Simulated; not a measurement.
# Optical response of a layer of Li2H2Pt (model structure), part 2 of 2

A sheet has no bulk dielectric constant, so the results for Li2H2Pt (model structure) are given per area. The structure is a model built here, which may or may not match a known phase.

DFT, PBE, plane-wave PAW, default files, scalar-relativistic, independent-particle optical response without local fields.

So far: The structure; Relaxation.

### 3. Ground state and bands

The self-consistent density comes first; it also tells whether there is a gap, which decides the occupations and the need for a Drude term.

This step: DFT, PBE, plane-wave PAW, default files, scalar-relativistic, ground state.

The cell differs from the one that the last finished run ended in (c 30.449 → 18.350 Å).

Input file input.yaml:

```yaml
crystal:
  lattice:
    - [3.1343043553, 0.0, 0.0]
    - [3.1343043553, 3.1343043553, 0.0]
    - [0.0, 0.0, 18.35]
  atoms:
    - { symbol: Pt, position: [0.0, 0.0, 0.5] }
    - { symbol: Li, position: [0.0, 0.5, 0.4258411826] }
    - { symbol: Li, position: [0.0, 0.5, 0.5741588174] }
    - { symbol: H, position: [0.0, 0.0, 0.4087687843] }
    - { symbol: H, position: [0.0, 0.0, 0.5912312157] }
kpoints:
  mp_grid: { grid: [12, 12, 1] }
  band_path:
    path: [[0.5, 0.0, 0.0], [0.0, 0.0, 0.0], [0.5, 0.5, 0.0], [0.5, 0.0, 0.0]]
    npoints: 20
scf:
  occupations: { method: fermi_dirac, width: 0.05 }
  n_extra_bands: 9
hamiltonian:
  xc: pbe
  pseudopotentials: { kind: paw }
output:
  forces: true
  stress: true
  populations: true
  write_bands: true
  write_density: true
  write_potential: true
  elf: true
  volumetric_format: npy
```

Command:

```sh
$ dft run input.yaml --threads 4 --pin off --max-ram 8192MiB --backend cpu --events-out ev --progress --plain --runs-dir out
```

Numbers of over 12 decimals in the logs are rounded to 6 here.

Output:

```text
[...]
Crystal: 5 atoms, lattice volume = 180.268 Å³
Basis set: ecut = 420 eV, 3557 PW (Γ), exchange–correlation on 48×60×250 points (8 copies of the dense FFT grid, shifted against one another)
Bands: 22, of which v1, the nominal top of the filled ones, is band 13 counted from 1 (12 counted from 0)
Symmetry: 16 space group operations
[...]
k-points: 28 of 144
[...]
SCF iter   1: F=—  HF=-12966.368189 eV  |F-HF|=—  |Δ(HF+E_count)|=         —  Δρ=2.97e-3  dr2=2.44e-2  ethr=1.77e-3  ⟨swp⟩=6.3  Hψ=3189  notcnv=0  defer=18
[...]
SCF iter   6: F=-12966.362809 eV  HF=-12966.362808 eV  |F-HF|=1.97e-7  |Δ(HF+E_count)|=   8.11e-7  Δρ=3.22e-6  dr2=1.42e-8  ethr=3.85e-10  ⟨swp⟩=16.8  Hψ=4628  notcnv=0
SCF 1 converged in 6 iterations: F = -12966.362809 eV  dr2 = 1.42e-8
[...]
NSCF: frozen V_eff on 61 k-points
WARN: The output density's exchange-correlation potential varies sharply where the density is thin. Do not read a vacuum level from v_tot or v_xc, or from such a field of the output density. On a cell that repeats whose density bears no net charge and no dipole along the vacuum's axis use v_es (v_loc + v_h of the components); under efield.dipole_correction with no amplitude use v_es + v_field, which holds any externa [...]
SCF converged after 6 iterations
Free energy (F): -12966.362809 eV
[...]
Internal energy: -12966.355746 eV  (E = F + TS)
E sigma→0 (E₀):  -12966.359277 eV
Entropy (-TS):   -0.007063 eV (-1.413 meV/atom)
Fermi energy:    1.008712 eV
[...]
--- Forces (eV/Å), atoms counted from 1 ---
  atom   1  Pt    -0.00000000     0.00000000     0.00000000
  atom   2  Li     0.00000000     0.00000000    -0.00098504
  atom   3  Li     0.00000000     0.00000000     0.00098504
  atom   4  H      0.00000000     0.00000000     0.00059082
  atom   5  H      0.00000000     0.00000000    -0.00059082
  max |Σ_I F_I| component: 2.17e-19 eV/Å
--- Stress (GPa, compression-positive) ---
        0.011040       0.000000       0.000000
        0.000000       0.011040       0.000000
        0.000000       0.000000       0.000838
  P = ⅓ Tr σ = 0.0076 GPa (0.076 kbar)
--- Band table (eV; the first three rows and the last of 28) ---
  k-point 0: bands = [... 9 lower, -2.9708, -1.5315, -1.5315, -0.4966, 1.1815, 2.4341, 3.0348, 4.4002, ... 5 higher]
  k-point 1: bands = [... 9 lower, -2.9117, -1.6165, -1.5167, -0.5806, 1.2643, 2.5287, 3.1371, 4.4947, ... 5 higher]
  k-point 2: bands = [... 9 lower, -2.7135, -1.8423, -1.4762, -0.7979, 1.5125, 2.8017, 3.4433, 4.7639, ... 5 higher]
  k-point 27: bands = [... 9 lower, -2.9229, -1.7639, 0.3889, 1.6756, 1.6756, 2.2722, 6.4012, 6.4012, ... 5 higher]
--- Löwdin populations: 5 sites ---
  site symbol       q [e]
     0     Pt     18.2051
     1     Li      2.4308
     2     Li      2.4308
     3      H      1.3253
     4      H      1.3253
  spilling = 0.010871 (of n_electrons = 26.000000)
```

Run time: 2.2 s. Hardware: 4 threads of Intel Xeon Platinum 8488C (Sapphire Rapids), shared host; peak memory 0.59 GiB; 7.9 s of CPU time.

Numbers from this step:

| Property | Result |
| --- | --- |
| free energy | -12966.3628 eV |
| Fermi energy | 1.009 eV |
| electrons | 26 |
| symmetry operations | 16 |
| gap on the path | 0 eV |

There are states at the Fermi level within the smearing, so the occupations stay smeared and the carriers get a Drude term.

Electronic bands along the path, in eV, zero at the Fermi level; # counts the bands kept:

```csv
point,#4,#5,#6,#7,#8,#9,#10,#11
M,-3.93,-2.77,-0.62,0.67,0.67,1.26,5.39,5.39
Γ,-3.98,-2.54,-2.54,-1.50,0.17,1.43,2.03,3.39
X,-3.92,-2.56,-2.31,-0.69,-0.14,3.17,3.24,3.69
M,-3.93,-2.77,-0.62,0.67,0.67,1.26,5.39,5.39
```

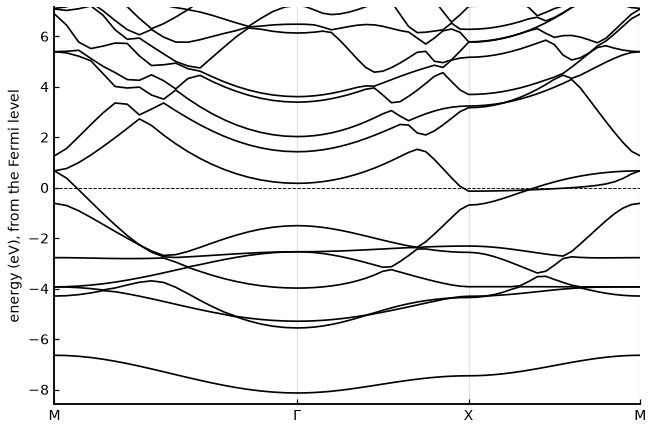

Electronic bands along the path.

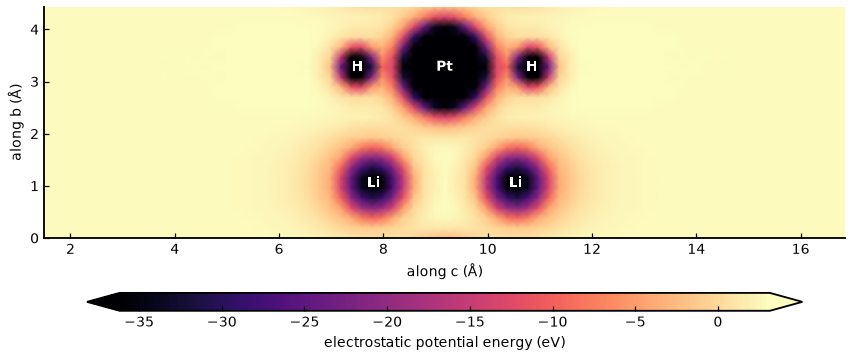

Electrostatic potential energy in the cb plane at fractional x = 0.000, with atoms of Pt and Li and H within 0.2 Å of it. With pseudopotentials it is smooth inside the atoms' cores, unlike the true potential. The map starts off the cell's origin, so that atoms lie inside it. The far vacuum is left out of the map.

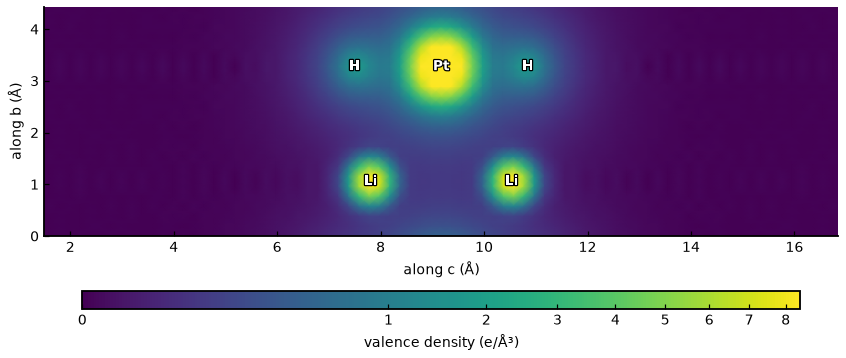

Valence density in the cb plane at fractional x = 0.000, with atoms of Pt and Li and H within 0.2 Å of it. It is the smooth field of the valence electrons, not physical close to the nuclei. The map starts off the cell's origin, so that atoms lie inside it. The colour scale is stretched toward low values. The far vacuum is left out of the map.

### 4. Spectrum

With the density converged, the vertical transitions are summed over the zone.

This step: DFT, PBE, plane-wave PAW, default files, scalar-relativistic, independent-particle optical response without local fields.

input.yaml, the sections that differ from step 3:

```yaml
kpoints:
  mp_grid: { grid: [16, 16, 1] }
scf:
  occupations: { method: fermi_dirac, width: 0.05 }
output:
  optics:
    e_range: [0, 20]
    de: 0.05
    sigma: 0.05
    drude_damping: 0.03
    nscf_kmesh: { grid: [22, 22, 1] }
    bands: { spectra_wanted_up_to: 20 }
# crystal, hamiltonian: as in step 3
```

Output:

```text
[...]
Crystal: 5 atoms, lattice volume = 180.268 Å³
Basis set: ecut = 420 eV, 3557 PW (Γ)
Bands: 18, of which v1, the nominal top of the filled ones, is band 13 counted from 1 (12 counted from 0)
Symmetry: 16 space group operations
[...]
k-points: 45 of 256
[...]
SCF iter   1: F=—  HF=-12966.377450 eV  |F-HF|=—  |Δ(HF+E_count)|=         —  Δρ=2.94e-3  dr2=2.38e-2  ethr=1.77e-3  ⟨swp⟩=6.9  Hψ=4527  notcnv=0
[...]
SCF iter   9: F=-12966.372187 eV  HF=-12966.372187 eV  |F-HF|=1.82e-12  |Δ(HF+E_count)|=  1.55e-10  Δρ=7.78e-9  dr2=1.03e-13  ethr=1.00e-12  ⟨swp⟩=6.0  Hψ=2560  notcnv=0
SCF 1 converged in 9 iterations: F = -12966.372187 eV  dr2 = 1.03e-13
[...]
WARN: output.optics: on 5 of the rows wanted, those up to 20.000 eV, the energy-loss function is not bounded in the bands left out, and is left empty along some axis. In full: what the bands over the 85 summed would add to eps1, eps2 and the energy-loss function is held between a lower and an upper bound (7 Lanczos steps). eps1, eps2 and their loss function (loss_summed_bands) are given on every row as the summed ban [...]
SCF converged after 9 iterations
Free energy (F): -12966.372187 eV
[...]
Internal energy: -12966.366513 eV  (E = F + TS)
E sigma→0 (E₀):  -12966.369350 eV
Entropy (-TS):   -0.005674 eV (-1.135 meV/atom)
Fermi energy:    1.013301 eV
[...]
--- Band table (eV; the first three rows and the last of 45) ---
  k-point 0: bands = [... 9 lower, -2.9749, -1.5342, -1.5342, -0.5015, 1.1821, 2.4362, 3.0246, 4.3993, ... 1 higher]
  k-point 1: bands = [... 9 lower, -2.9420, -1.5827, -1.5259, -0.5495, 1.2287, 2.4896, 3.0822, 4.4528, ... 1 higher]
  k-point 2: bands = [... 9 lower, -2.8372, -1.7182, -1.5020, -0.6818, 1.3683, 2.6464, 3.2548, 4.6087, ... 1 higher]
  k-point 44: bands = [... 9 lower, -2.9253, -1.7632, 0.3843, 1.6742, 1.6742, 2.2696, 6.4011, 6.4011, ... 1 higher]
```

Wall time 40 s (4 threads); peak memory 1.9 GiB.

Numbers from this step:

```
strongest absorbance peak                           : 10.86 eV
peak absorbance                                     : 23.41 %
bands summed                                        : 85
spectra valid up to                                 : 28.75 eV
program's estimate of the k-sum error in Im epsilon : 0.7 %
electrons in the f-sum                              : 16.92
```

The absorbance of the free sheet, E ∥ x or y has structure finer than the step of the table below, so its rows give means over 1 eV, whole bins alone (the curve runs from 0.3 to 20 eV). Peaks (eV: height): 0.5: 14.1, 7.6: 10.9, 8.6: 8.43, 10.8: 23.4, 16.5: 7.29.

Table of absorbance of the free sheet, E ∥ x or y by photon energy; means over each step:

```csv
photon energy (eV),"absorbance of the free sheet, E ∥ x or y (%)"
1,5.02
2,0.934
3,0.751
4,1.86
5,1.63
6,2.17
7,3.55
8,7.16
9,5.93
10,7.13
11,12.5
12,5.12
13,4.91
14,4.65
15,4.67
16,6.36
17,5.35
18,3.53
19,3.20
```

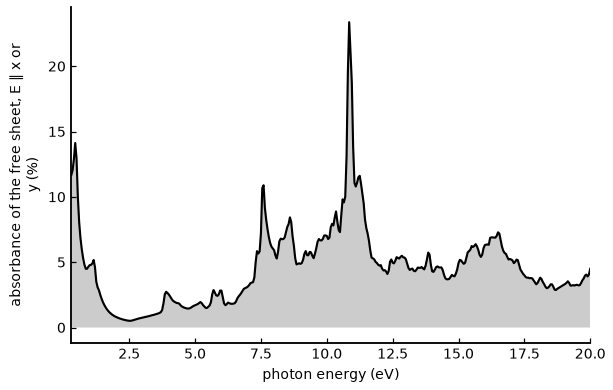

Absorbance of the free sheet, E ∥ x or y, plotted against photon energy.

The Im polarisability per area, E ∥ x or y has structure finer than the step of the table below, so its rows give means over 1 eV, whole bins alone (the curve runs from 0.3 to 20 eV). Peaks (eV: height): 7.6: 2.53, 10.8: 4.52.

Im polarisability per area, E ∥ x or y against photon energy; means over each step:

```csv
photon energy (eV),"Im polarisability per area, E ∥ x or y (Å)"
1,10.7
2,0.805
3,0.392
4,0.743
5,0.521
6,0.585
7,0.819
8,1.53
9,1.11
10,1.21
11,2.11
12,0.711
13,0.625
14,0.548
15,0.513
16,0.667
17,0.526
18,0.320
19,0.273
```

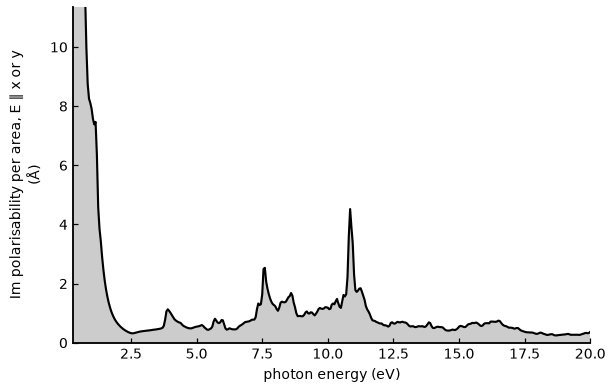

Im polarisability per area, E ∥ x or y, plotted against photon energy. Below 1 eV the curve runs off the scale.

Table of Re polarisability per area, E ∥ x or y by photon energy:

```csv
photon energy (eV),"Re polarisability per area, E ∥ x or y (Å)"
1,-18.5
2,-4.95
3,-1.30
4,-0.426
5,0.0926
6,0.210
7,0.924
8,0.183
9,0.136
10,0.380
11,-1.90
12,-0.768
13,-0.550
14,-0.444
15,-0.142
16,-0.253
17,-0.495
18,-0.397
19,-0.300
20,-0.276
```

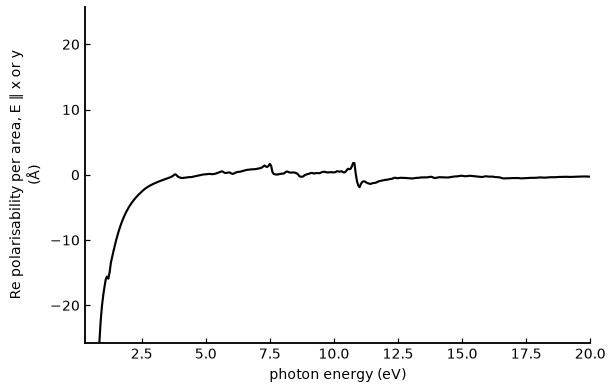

Re polarisability per area, E ∥ x or y against photon energy. Below 1 eV the curve runs off the scale.

### 5. Results

* gap on the path: 0 eV
* strongest absorbance peak: 10.9 eV
* peak absorbance: 23.4 %

**Reading.** At this level (PBE, independent particles) the Li2H2Pt sheet is metallic or nearly so and absorbs 0.6 % of green light at normal incidence. In the base run the highest peak of the absorbance, the carriers’ rise at the lowest energies apart, is 23.4 % of normally incident light, at 10.86 eV (E ∥ x, up to 20 eV). The carriers' damping of 0.03 eV is typed, not computed; it shapes the response at the lowest energies. Spin-orbit coupling is left out although heavy atoms are present. In the base run the cell is 18.4 Å high, and the in-plane polarisability is (ε − 1) times that height over 4π; a run in another cell uses its own height. The Fermi-Dirac width of 0.05 eV acts as an electron temperature of 580 K in the carriers' term.

[Logs are printed without paths, hosts, clocks, repeated set-up lines and the standing remarks that a program may print on its own settings, such as how far it seeks lower states.]

[Hosts, paths, dates, database ids (printed as entryN), source tags and the programs' standing remarks are cut or masked in the printed files.]
